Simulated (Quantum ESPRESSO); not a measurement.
# Bands by layer and vacuum level of monolayer T-CdI2, part 5 of 5

Aim: the bands that angle-resolved photoemission would see on monolayer T-CdI2, and the vacuum level. Spin–orbit coupling is left out of the bands unless a step names it.

Quantum ESPRESSO 7.5; DFT, PBEsol, plane waves, ultrasoft GBRV pseudopotentials, scalar-relativistic.

So far. Step 2 (The crystal that the slab is cut from): At this level the gap is 2.31 eV on the k-mesh of the self-consistent run, which can miss the band edges.

### Step 7. Other settings: self-consistent run

Against step 4, at the same geometry, the cutoff, the density grid and the mixing change.

This step: DFT, PBEsol, plane waves, ultrasoft GBRV pseudopotentials, scalar-relativistic; changed: ecutwfc = 24, mixing_beta = 0.1, mixing_mode = "local-TF" (Quantum ESPRESSO 7.5).

Other settings are tried.

The input, scf.in:

```
&control
  calculation = 'scf'
  prefix = 'pes'
  outdir = './tmp'
  pseudo_dir = './pp'
  tprnfor = .true.
/
&system
  ibrav = 0
  nat = 3
  ntyp = 2
  ecutwfc = 24.0
  ecutrho = 120.0
  occupations = 'smearing'
  nbnd = 21
  smearing = 'fd'
  degauss = 0.00147
/
&electrons
  conv_thr = 1.8e-08
  mixing_beta = 0.1
  electron_maxstep = 120
  mixing_mode = 'local-TF'
  mixing_ndim = 8
/
ATOMIC_SPECIES
I 126.9045 i_pbesol_v1.uspp.F.UPF
Cd 112.4140 cd_pbesol_v1.uspp.F.UPF
CELL_PARAMETERS angstrom
 4.244000150 0.000000000 0.000000000
 -2.122000080 3.675410230 0.000000000
 0.000000000 0.000000000 18.418527770
ATOMIC_POSITIONS crystal
I 0.333333330 0.666666670 0.591561480
Cd 0.000000000 0.000000000 0.500000000
I 0.666666670 0.333333330 0.408438520
K_POINTS automatic
6 6 1 0 0 0
```

Launch:

```
$ OMP_NUM_THREADS=1 mpirun -n 4 pw.x -nk 4 -in scf.in > scf.out
```

Output:

```text
[banner, memory and clock lines left out]
Program PWSCF v.7.5 starts

          URL

     Message from routine setup:
     using ibrav=0 with symmetry is DISCOURAGED, use correct ibrav instead

     G-vector sticks info

     bravais-lattice index     =            0
     lattice parameter (alat)  =       8.0200  a.u.
     unit-cell volume          =    1938.7987 (a.u.)^3
     number of atoms/cell      =            3
     number of atomic types    =            2
     number of electrons       =        26.00
     number of Kohn-Sham states=           21
     kinetic-energy cutoff     =      24.0000  Ry
     charge density cutoff     =     120.0000  Ry
     scf convergence threshold =      1.8E-08
     mixing beta               =       0.1000
     number of iterations used =            8  local-TF  mixing
     Exchange-correlation= SLA  PW   PSX  PSC
                           (   1   4  10   8   0   0   0)

     celldm(1)=   8.019998  celldm(2)=   0.000000  celldm(3)=   0.000000
     celldm(4)=   0.000000  celldm(5)=   0.000000  celldm(6)=   0.000000

     crystal axes: (cart. coord. in units of alat)
               a(1) = (   1.000000   0.000000   0.000000 )
               a(2) = (  -0.500000   0.866025   0.000000 )
               a(3) = (   0.000000   0.000000   4.339898 )

     reciprocal axes: (cart. coord. in units 2 pi/alat)
               b(1) = (  1.000000  0.577351 -0.000000 )
               b(2) = (  0.000000  1.154701  0.000000 )
               b(3) = (  0.000000 -0.000000  0.230420 )

     PseudoPot. # 1 for I  read from file:
     ./pp/i_pbesol_v1.uspp.F.UPF
     Pseudo is Ultrasoft + core correction, Zval =  7.0
     Generated by new atomic code, or converted to UPF format
     Using radial grid of  893 points,  6 beta functions with:
                l(1) =   0
                l(2) =   0
                l(3) =   1
                l(4) =   1
                l(5) =   2
                l(6) =   2
     Q(r) pseudized with  8 coefficients,  rinner =    1.500   1.500   1.500
                                                       1.500   1.500

     PseudoPot. # 2 for Cd read from file:
     ./pp/cd_pbesol_v1.uspp.F.UPF
     Pseudo is Ultrasoft + core correction, Zval = 12.0
     Generated by new atomic code, or converted to UPF format
     Using radial grid of  889 points,  6 beta functions with:
                l(1) =   0
                l(2) =   0
                l(3) =   1
                l(4) =   1
                l(5) =   2
                l(6) =   2
     Q(r) pseudized with  6 coefficients,  rinner =    1.000   1.000   1.000
                                                       1.000   1.000

     atomic species   valence    mass     pseudopotential
     I                 7.00   126.90450     I ( 1.00)
     Cd               12.00   112.41400     Cd( 1.00)

     12 Sym. Ops., with inversion, found

   Cartesian axes

     site n.     atom                  positions (alat units)
         1        I      tau(   1) = (  -0.0000000   0.5773500   2.5673165  )
         2        Cd     tau(   2) = (   0.0000000   0.0000000   2.1699490  )
         3        I      tau(   3) = (   0.5000000   0.2886750   1.7725815  )

     number of k points=     7  Fermi-Dirac smearing, width (Ry)=  0.0015
                       cart. coord. in units 2pi/alat
        k(    1) = (   0.0000000   0.0000000   0.0000000), wk =   0.0555556
        k(    2) = (   0.0000000   0.1924502   0.0000000), wk =   0.3333333
        k(    3) = (   0.0000000   0.3849004   0.0000000), wk =   0.3333333
        k(    4) = (   0.0000000  -0.5773505   0.0000000), wk =   0.1666667
        k(    5) = (   0.1666667   0.2886753   0.0000000), wk =   0.3333333
        k(    6) = (   0.1666667   0.4811254   0.0000000), wk =   0.6666667
        k(    7) = (   0.3333333   0.5773505   0.0000000), wk =   0.1111111

     Dense  grid:    42853 G-vectors     FFT dimensions: (  27,  27, 125)

     Smooth grid:    30853 G-vectors     FFT dimensions: (  25,  25, 120)

     Check: negative core charge=   -0.000001

     Initial potential from superposition of free atoms

     starting charge      25.4998, renormalised to      26.0000

     negative rho (up, down):  2.586E-02 0.000E+00
     Starting wfcs are   17 randomized atomic wfcs +    4 random wfcs

     per-process dynamical memory:    60.5 Mb

     Self-consistent Calculation

     iteration #  1     ecut=    24.00 Ry     beta= 0.10
     Davidson diagonalization with overlap
     ethr =  1.00E-02,  avg # of iterations =  8.7

     Threshold (ethr) on eigenvalues was too large:
     Diagonalizing with lowered threshold

     Davidson diagonalization with overlap
     ethr =  1.04E-04,  avg # of iterations =  5.3

     negative rho (up, down):  2.551E-02 0.000E+00

     total energy              =    -244.85249984 Ry
     estimated scf accuracy    <       0.02931863 Ry

     iteration #  2     ecut=    24.00 Ry     beta= 0.10
     Davidson diagonalization with overlap
     ethr =  1.13E-04,  avg # of iterations =  1.0

     negative rho (up, down):  2.339E-02 0.000E+00

     total energy              =    -244.84128559 Ry
     estimated scf accuracy    <       0.02548461 Ry

     iteration #  3     ecut=    24.00 Ry     beta= 0.10
     Davidson diagonalization with overlap
     ethr =  9.80E-05,  avg # of iterations =  2.0

     negative rho (up, down):  2.326E-02 0.000E+00

     total energy              =    -244.84571811 Ry
     estimated scf accuracy    <       0.00099771 Ry

     iteration #  4     ecut=    24.00 Ry     beta= 0.10
     Davidson diagonalization with overlap
     ethr =  3.84E-06,  avg # of iterations =  7.0

     negative rho (up, down):  2.362E-02 0.000E+00

     total energy              =    -244.84554917 Ry
     estimated scf accuracy    <       0.00085200 Ry

     iteration #  5     ecut=    24.00 Ry     beta= 0.10
     Davidson diagonalization with overlap
     ethr =  3.28E-06,  avg # of iterations =  2.0

     negative rho (up, down):  2.339E-02 0.000E+00

     total energy              =    -244.84559584 Ry
     estimated scf accuracy    <       0.00064747 Ry

     iteration #  6     ecut=    24.00 Ry     beta= 0.10
     Davidson diagonalization with overlap
     ethr =  2.49E-06,  avg # of iterations =  1.3

     negative rho (up, down):  2.334E-02 0.000E+00

     total energy              =    -244.84562573 Ry
     estimated scf accuracy    <       0.00016516 Ry

     iteration #  7     ecut=    24.00 Ry     beta= 0.10
     Davidson diagonalization with overlap
     ethr =  6.35E-07,  avg # of iterations =  3.4

     negative rho (up, down):  2.324E-02 0.000E+00

     total energy              =    -244.84561950 Ry
     estimated scf accuracy    <       0.00009114 Ry

     iteration #  8     ecut=    24.00 Ry     beta= 0.10
     Davidson diagonalization with overlap
     ethr =  3.51E-07,  avg # of iterations =  2.3

     negative rho (up, down):  2.361E-02 0.000E+00

     total energy              =    -244.84563385 Ry
     estimated scf accuracy    <       0.00004523 Ry

     iteration #  9     ecut=    24.00 Ry     beta= 0.10
     Davidson diagonalization with overlap
     ethr =  1.74E-07,  avg # of iterations =  2.6

     negative rho (up, down):  2.481E-02 0.000E+00

     total energy              =    -244.84562505 Ry
     estimated scf accuracy    <       0.00003003 Ry

     iteration # 10     ecut=    24.00 Ry     beta= 0.10
     Davidson diagonalization with overlap
     ethr =  1.15E-07,  avg # of iterations =  3.4

     negative rho (up, down):  2.474E-02 0.000E+00

     total energy              =    -244.84563458 Ry
     estimated scf accuracy    <       0.00000408 Ry

     iteration # 11     ecut=    24.00 Ry     beta= 0.10
     Davidson diagonalization with overlap
     ethr =  1.57E-08,  avg # of iterations =  2.3

     negative rho (up, down):  2.495E-02 0.000E+00

     total energy              =    -244.84564153 Ry
     estimated scf accuracy    <       0.00000226 Ry

     iteration # 12     ecut=    24.00 Ry     beta= 0.10
     Davidson diagonalization with overlap
     ethr =  8.69E-09,  avg # of iterations =  2.0

     negative rho (up, down):  2.500E-02 0.000E+00

     total energy              =    -244.84564480 Ry
     estimated scf accuracy    <       0.00000058 Ry

     iteration # 13     ecut=    24.00 Ry     beta= 0.10
     Davidson diagonalization with overlap
     ethr =  2.25E-09,  avg # of iterations =  1.9

     negative rho (up, down):  2.502E-02 0.000E+00

     total energy              =    -244.84564608 Ry
     estimated scf accuracy    <       0.00000053 Ry

     iteration # 14     ecut=    24.00 Ry     beta= 0.10
     Davidson diagonalization with overlap
     ethr =  2.04E-09,  avg # of iterations =  2.0

     negative rho (up, down):  2.484E-02 0.000E+00

     End of self-consistent calculation

          k = 0.0000 0.0000 0.0000 (  3871 PWs)   bands (ev):

   -14.5654 -14.0121 -10.0055 -10.0055  -9.8744  -9.7920  -9.7920  -5.8470
    -3.3441  -2.8448  -2.8448  -2.5248  -2.5248   0.3712   1.8579   2.8778
     3.2043   3.6885   3.6885   4.0904   5.1957

          k = 0.0000 0.1925 0.0000 (  3841 PWs)   bands (ev):

   -14.4354 -13.9813  -9.9833  -9.9442  -9.8454  -9.7983  -9.7846  -5.8506
    -3.8307  -3.2570  -3.1961  -3.1917  -2.5324   0.8850   2.5046   3.0831
     3.3860   3.5644   4.1142   4.6047   5.0418

          k = 0.0000 0.3849 0.0000 (  3847 PWs)   bands (ev):

   -14.1431 -13.9246  -9.9653  -9.8820  -9.7929  -9.7546  -9.7245  -6.1278
    -5.0091  -4.0022  -3.7185  -3.0063  -2.6456   0.3742   2.6220   3.6373
     4.0235   4.4599   4.4800   4.7201   5.1520

          k = 0.0000-0.5774 0.0000 (  3856 PWs)   bands (ev):

   -13.9572 -13.9185  -9.9645  -9.8941  -9.7802  -9.7286  -9.6165  -6.4299
    -5.4903  -4.0550  -3.9424  -2.9494  -2.7093  -0.0397   2.5257   3.7672
     3.8110   4.4494   5.4822   5.4976   5.8105

          k = 0.1667 0.2887 0.0000 (  3858 PWs)   bands (ev):

   -14.2227 -13.9368  -9.9588  -9.8681  -9.8165  -9.7774  -9.7661  -5.9838
    -4.5043  -4.2716  -3.4202  -3.0901  -2.8562   0.8995   3.2498   3.2583
     3.8570   3.9793   4.5521   4.7993   5.0069

          k = 0.1667 0.4811 0.0000 (  3847 PWs)   bands (ev):

   -13.9779 -13.9009  -9.9231  -9.8610  -9.7808  -9.7466  -9.6767  -6.3061
    -5.2145  -4.4547  -4.0456  -3.1629  -2.8701   0.5127   3.2750   3.7308
     4.2907   4.4094   4.9342   5.5453   5.8109

          k = 0.3333 0.5774 0.0000 (  3870 PWs)   bands (ev):

   -13.8910 -13.8910  -9.8356  -9.8356  -9.7634  -9.7481  -9.7481  -6.3189
    -4.9231  -4.9231  -4.5965  -3.0912  -3.0912   0.6736   3.6665   3.6666
     5.1433   5.3104   5.6773   5.8120   5.8120

     the Fermi energy is    -1.7796 ev

!    total energy              =    -244.84565660 Ry
     estimated scf accuracy    <          8.2E-09 Ry
     smearing contrib. (-TS)   =       0.00000000 Ry
     internal energy E=F+TS    =    -244.84565660 Ry

     The total energy is F=E-TS. E is the sum of the following terms:
     one-electron contribution =    -523.85401973 Ry
     hartree contribution      =     272.29277513 Ry
     xc contribution           =    -134.81051782 Ry
     ewald contribution        =     141.52610582 Ry

     convergence has been achieved in  14 iterations

     negative rho (up, down):  2.484E-02 0.000E+00

     Forces acting on atoms (cartesian axes, Ry/au):

     atom    1 type  1   force =     0.00000000    0.00000000    0.00216827
     atom    2 type  2   force =     0.00000000    0.00000000    0.00000000
     atom    3 type  1   force =     0.00000000   -0.00000000   -0.00216827

     Total force =     0.003066     Total SCF correction =     0.000110

     XML data file, charge density, pseudopotentials, collected wavefunctions

                                        0.00s GPU  (     126 calls)
```

Elapsed: 29 s, on 4 MPI ranks of Intel Xeon at 2.50GHz (Skylake/Cascade Lake), shared host; 1.9 min of CPU time.

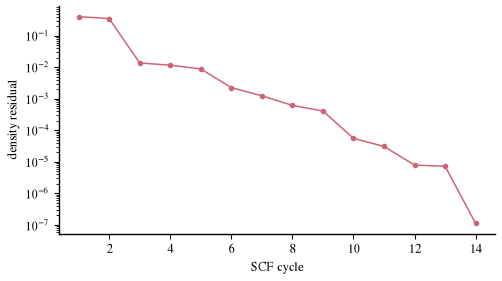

Residual by cycle in this run.

The run finished with changed settings (ecutwfc = 24, mixing_beta = 0.1 and mixing_mode = "local-TF"); it serves as a test.

### Step 8. Other settings: planar potential

pp.x writes the bare plus Hartree potential and average.x takes its planar mean, whose flat part in the vacuum is the vacuum level.

The input, pp.in:

```
&inputpp
  prefix = 'pes'
  outdir = './tmp'
  filplot = 'v.dat'
  plot_num = 11
/
```

The input, average.in:

```
1
v.dat
1.0
400
3
3.779
```

Launch:

```
$ OMP_NUM_THREADS=1 pp.x -in pp.in > pp.out
$ OMP_NUM_THREADS=1 average.x < average.in > average.out
```

Output:

```text
[banner, memory and clock lines left out]
Program POST-PROC v.7.5 starts

          URL

     ./tmp/pes.save/

     IMPORTANT: XC functional enforced from input :
     Exchange-correlation= PBESOL
                           (   1   4  10   8   0   0   0)
     Any further DFT definition will be discarded
     Please, verify this is what you really want

     G-vector sticks info

     Check: negative core charge=   -0.000001

     negative rho (up, down):  2.484E-02 0.000E+00

     Calling punch_plot, plot_num =  11
     Writing data to file  v.dat
     Message from routine chdens:
     namelist plot not found or invalid, exiting
```

It took 3.6 s on 1 MPI rank.

The run finished with changed settings (ecutwfc = 24, mixing_beta = 0.1 and mixing_mode = "local-TF"); it serves as a test.

### Step 9. What came out

```yaml
ionisation_potential: 6.34 eV
electron_affinity_kohn_sham: 3.86 eV
```

In words: The valence top of monolayer T-CdI2 lies 6.34 eV below the vacuum and the lowest empty level 3.86 eV. The gap on the path is indirect, from a point between Γ and M to M. The scalar-relativistic gap is 0.18 eV wider than in the crystal as given, the usual direction, since the bands that disperse along the stacking narrow in few sheets; relaxation of the sheet may add to it. Spin–orbit coupling is left out, which matters for the heavy atoms here. The affinity uses the Kohn–Sham gap, which is too small, so the true affinity is lower and the true ionisation potential usually higher.

[Logs are printed without paths, hosts, clocks, repeated set-up lines and the standing remarks that a program may print on its own settings, such as how far it seeks lower states.]

[Hosts, paths, dates, database ids (printed as entryN), source tags and the programs' standing remarks are cut or masked in the printed files.]

[Maps of the electrostatic potential energy from the unnamed code leave out the sawtooth potential of an applied field or a dipole correction, so their vacuum need not be flat; work functions include it.]
